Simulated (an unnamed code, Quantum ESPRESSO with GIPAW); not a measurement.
**K3ScF6: from the crystal structure to its NMR spectrum**

The task is to compute the NMR parameters of K3ScF6 site by site.

Program: Quantum ESPRESSO with GIPAW 8.0dev (patched build). Level of theory: DFT, PBEsol, plane-wave PAW (pslibrary 1.0.0 recipes), scalar-relativistic, GIPAW; a patched development version of the program. Results are calculated unless marked as measured.

### 1. Set-up

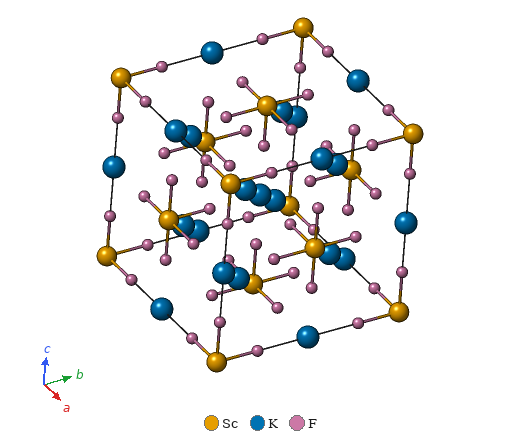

The cell as given, from a free direction (scandium orange, potassium blue, fluorine pink). This picture shows the conventional cell, with its axes. Some periodic images of atoms are drawn too.

The cell is a computed entry of the Materials Project; it need not be the form that is stable at ambient conditions.

This structure had its atoms and cell relaxed beforehand (DFT, PBEsol, plane-wave PAW, default files (PAW set soft_2), scalar-relativistic, the unnamed code), starting from the database entry, since shieldings follow bond lengths closely.

### 2. Ground state

GIPAW is a response on top of the ground state, so the wavefunctions come first. Their errors pass straight into the induced current, hence the tight threshold. No empty states are asked for: the response is solved without them. The mesh has a spacing of 0.41 Å⁻¹ at most. The PAW files were made with ld1.x from the pslibrary 1.0.0 recipes, with GIPAW reconstruction switched on (the recipe of F slightly mended, as the packaged one fails to give a sound file).

run_scf.py

```python
from ase import Atoms
from ase.calculators.espresso import Espresso, EspressoProfile

atoms = Atoms(
    ['Sc', 'K', 'K', 'K', 'F', 'F', 'F', 'F', 'F', 'F'],
    cell=[
        [0.00000000, 4.47203054, 4.47203054],
        [4.47203054, -0.00000000, 4.47203054],
        [4.47203054, 4.47203054, -0.00000000],
    ],
    scaled_positions=[
        [-0.00000000, 0.00000000, 0.00000000],
        [0.50000000, 0.50000000, 0.50000000],
        [0.25000000, 0.25000000, 0.25000000],
        [0.75000000, 0.75000000, 0.75000000],
        [0.77610161, 0.77610161, 0.22389839],
        [0.77610161, 0.22389839, 0.77610161],
        [0.22389839, 0.77610161, 0.22389839],
        [0.22389839, 0.77610161, 0.77610161],
        [0.22389839, 0.22389839, 0.77610161],
        [0.77610161, 0.22389839, 0.22389839],
    ],
    pbc=True,
)
atoms.calc = Espresso(
    profile=EspressoProfile(command='mpirun -np 4 pw.x -nk 4', pseudo_dir='./'),
    pseudopotentials={
        'Sc': 'Sc.pbesol-spn-kjpaw_psl.1.0.0-gipaw.UPF',
        'K': 'K.pbesol-spn-kjpaw_psl.1.0.0-gipaw.UPF',
        'F': 'F.pbesol-n-kjpaw_psl.1.0.0-gipaw.UPF',
    },
    input_data={
        'control': {'calculation': 'scf', 'prefix': 'x', 'outdir': './tmp/'},
        'system': {'ecutwfc': 60, 'ecutrho': 410, 'nbnd': 40},
        'electrons': {'conv_thr': 1.0e-10, 'mixing_beta': 0.7, 'electron_maxstep': 100},
    },
    kpts=(3, 3, 3),
    koffset=(0, 0, 0),
)
print('energy', atoms.get_potential_energy(), 'eV')
```

ASE writes espresso.pwi from it and starts pw.x, whose log goes to espresso.pwo.

espresso.pwi

```
&CONTROL
   calculation      = 'scf'
   outdir           = './tmp/'
   prefix           = 'x'
   pseudo_dir       = './'
/
&SYSTEM
   nbnd             = 40
   ecutwfc          = 60
   ecutrho          = 410
   ntyp             = 3
   nat              = 10
   ibrav            = 0
/
&ELECTRONS
   electron_maxstep = 100
   conv_thr         = 1e-10
   mixing_beta      = 0.7
/
&IONS
/
&CELL
/
&FCP
/
&RISM
/
ATOMIC_SPECIES
Sc 44.955908 Sc.pbesol-spn-kjpaw_psl.1.0.0-gipaw.UPF
K 39.0983 K.pbesol-spn-kjpaw_psl.1.0.0-gipaw.UPF
F 18.998403163 F.pbesol-n-kjpaw_psl.1.0.0-gipaw.UPF

K_POINTS automatic
3 3 3  0 0 0

CELL_PARAMETERS angstrom
0.00000000000000 4.47203054000000 4.47203054000000
4.47203054000000 -0.00000000000000 4.47203054000000
4.47203054000000 4.47203054000000 -0.00000000000000

ATOMIC_POSITIONS angstrom
Sc 0.0000000000 0.0000000000 0.0000000000  
K 4.4720305400 4.4720305400 4.4720305400  
K 2.2360152700 2.2360152700 2.2360152700  
K 6.7080458100 6.7080458100 6.7080458100  
F 4.4720305400 4.4720305400 6.9415002041  
F 4.4720305400 6.9415002041 4.4720305400  
F 4.4720305400 2.0025608759 4.4720305400  
F 6.9415002041 4.4720305400 4.4720305400  
F 4.4720305400 4.4720305400 2.0025608759  
F 2.0025608759 4.4720305400 4.4720305400
```

Run with:

```console
> python run_scf.py
```

The log of the run:

```text
Warning: card &CELL ignored
Warning: card &FCP ignored
Warning: card &RISM ignored

     using ibrav=0 with symmetry is DISCOURAGED, use correct ibrav instead

     bravais-lattice index     =            0
     lattice parameter (alat)  =      11.9514  a.u.
     unit-cell volume          =    1207.0934 (a.u.)^3
     number of atoms/cell      =           10
     number of atomic types    =            3
     number of electrons       =        80.00
     number of Kohn-Sham states=           40
     kinetic-energy cutoff     =      60.0000  Ry
     charge density cutoff     =     410.0000  Ry
     scf convergence threshold =      1.0E-10
     mixing beta               =       0.7000
     number of iterations used =            8  plain     mixing
     Exchange-correlation= SLA-PW-PSX-PSC
                           (   1   4  10   8   0   0   0)
[...]
Sc               11.00    44.95591     Sc( 1.00)
     K                 9.00    39.09830     K ( 1.00)
     F                 7.00    18.99840     F ( 1.00)

     48 Sym. Ops., with inversion, found
[...]
number of k points=     4
[...]
Dense  grid:   169407 G-vectors     FFT dimensions: (  80,  80,  80)

     Smooth grid:    75745 G-vectors     FFT dimensions: (  60,  60,  60)

     Check: negative core charge=   -0.000004

     Initial potential from superposition of free atoms

     starting charge      79.9419, renormalised to      80.0000
     Starting wfcs are   58 randomized atomic wfcs

     Self-consistent Calculation

     iteration #  1     ecut=    60.00 Ry     beta= 0.70
     Davidson diagonalization with overlap
     ethr =  1.00E-02,  avg # of iterations =  1.0

     total energy              =    -842.60656754 Ry
     estimated scf accuracy    <       1.37665745 Ry

     iteration #  2     ecut=    60.00 Ry     beta= 0.70
     Davidson diagonalization with overlap
     ethr =  1.72E-03,  avg # of iterations =  5.0

     total energy              =    -842.90165338 Ry
     estimated scf accuracy    <       2.08973091 Ry

     iteration #  3     ecut=    60.00 Ry     beta= 0.70
     Davidson diagonalization with overlap
     ethr =  1.72E-03,  avg # of iterations =  5.0

     total energy              =    -843.30595296 Ry
     estimated scf accuracy    <       0.01511482 Ry

[...]
total energy              =    -843.31334246 Ry
[...]
iteration # 10     ecut=    60.00 Ry     beta= 0.70
     Davidson diagonalization with overlap
     ethr =  2.03E-12,  avg # of iterations =  4.5

     total energy              =    -843.31334246 Ry
     estimated scf accuracy    <          6.5E-10 Ry

     iteration # 11     ecut=    60.00 Ry     beta= 0.70
     Davidson diagonalization with overlap
     ethr =  8.17E-13,  avg # of iterations =  2.8

     End of self-consistent calculation
     [one-electron energies left out]

!    total energy              =    -843.31334246 Ry
     total all-electron energy =     -6331.231174 Ry
     estimated scf accuracy    <          9.1E-11 Ry

     The total energy is the sum of the following terms:
     one-electron contribution =    -290.16398403 Ry
     hartree contribution      =     184.03643418 Ry
     xc contribution           =    -107.81065712 Ry
     ewald contribution        =    -344.76654249 Ry
     one-center paw contrib.   =    -284.60859301 Ry

     convergence has been achieved in  11 iterations
[...]
JOB DONE.
```

Elapsed: 25 s, on 4 MPI ranks of Arm Neoverse V2, shared host; peak memory 1.2 GiB.

It converged in 11 cycles to an estimated accuracy of 9e-11 Ry, on 4 irreducible k-points.

(Continued in part 2 of 2.)

[Banner, clock, file and message-heading lines were taken out of the pw.x and gipaw.x logs.]

[Logs are printed without paths, hosts, clocks, repeated set-up lines and the standing remarks that a program may print on its own settings, such as how far it seeks lower states.]

[Hosts, paths, dates, database ids (printed as entryN), source tags and the programs' standing remarks are cut or masked in the printed files.]

[Where no reference line passes its bar on scatter, no shift is given, so a measured shift of this compound may stand uncompared.]
